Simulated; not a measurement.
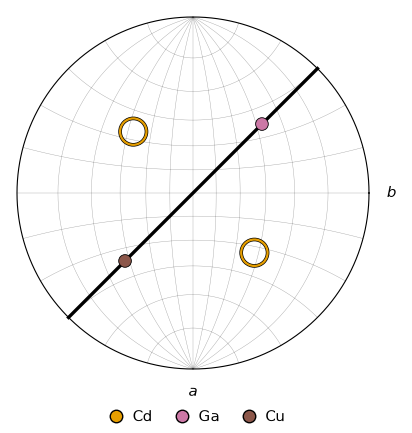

Directions from one tellurium atom at (0.753, 0.247, 0.888) to its bonded neighbours, in stereographic projection down c (filled: above the plane of the page or in it, open: below). Crystal: Cd2GaCuTe4, the input geometry of an electronic-structure calculation (not necessarily at equilibrium). The drawing is computed from the coordinates (standard cell, symmetry found to 0.002 Å).

Neighbours are counted up to 3.44 Å for Cd, 3.17 Å for Ga, 3.29 Å for Cu. The symmetry elements of the site are drawn in: heavy lines are mirror planes (a heavy rim: a mirror in the plane of the page); lens, triangle, square and hexagon are 2-, 3-, 4- and 6-fold axes, a lens in an open square is −4, a triangle in an open hexagon −6; thin dashed diameters join the ends of axes that lie in the page; a small open circle marks inversion.

```yaml
crystal:
  lattice:
    - [6.33886, 0.00000, 0.00000]
    - [0.00000, 6.33886, 0.00000]
    - [0.00000, 0.00000, 12.71261]
  atoms:
    - { symbol: Cd, position: [0.00000, 0.50000, 0.75000] }
    - { symbol: Cd, position: [0.50000, 0.00000, 0.75000] }
    - { symbol: Ga, position: [0.50000, 0.50000, 0.00000] }
    - { symbol: Cu, position: [0.00000, 0.00000, 0.00000] }
    - { symbol: Te, position: [0.75342, 0.24658, 0.88827] }
    - { symbol: Te, position: [0.74658, 0.74658, 0.61173] }
    - { symbol: Te, position: [0.24658, 0.75342, 0.88827] }
    - { symbol: Te, position: [0.25342, 0.25342, 0.61173] }
    - { symbol: Cd, position: [0.50000, 0.00000, 0.25000] }
    - { symbol: Cd, position: [0.00000, 0.50000, 0.25000] }
    - { symbol: Ga, position: [0.00000, 0.00000, 0.50000] }
    - { symbol: Cu, position: [0.50000, 0.50000, 0.50000] }
    - { symbol: Te, position: [0.25342, 0.74658, 0.38827] }
    - { symbol: Te, position: [0.24658, 0.24658, 0.11173] }
    - { symbol: Te, position: [0.74658, 0.25342, 0.38827] }
    - { symbol: Te, position: [0.75342, 0.75342, 0.11173] }
```

How many neighbours are there, and at what angles?

4: 1 Cu at 2.63 Å, 1 Ga at 2.68 Å, 2 Cd at 2.85 Å. Angles between bonds: 104° (1×), 109° (2×), 110° (2×), 115° (1×).

What is the site's symmetry in the crystal?

Point group m (Cs), order 2: one mirror plane. In No. 121, I-42m this is Wyckoff position 8i.

Cost: the PBEsol single point behind this (16 atoms in its input) was stopped at its time limit after 25 s of wall time on 4 threads (processor not recorded). The command was `dft run input.yaml --threads 4 --pin off --max-ram 5120MiB --backend cpu --events-out ev --progress --plain --runs-dir out`. The program was a development build.
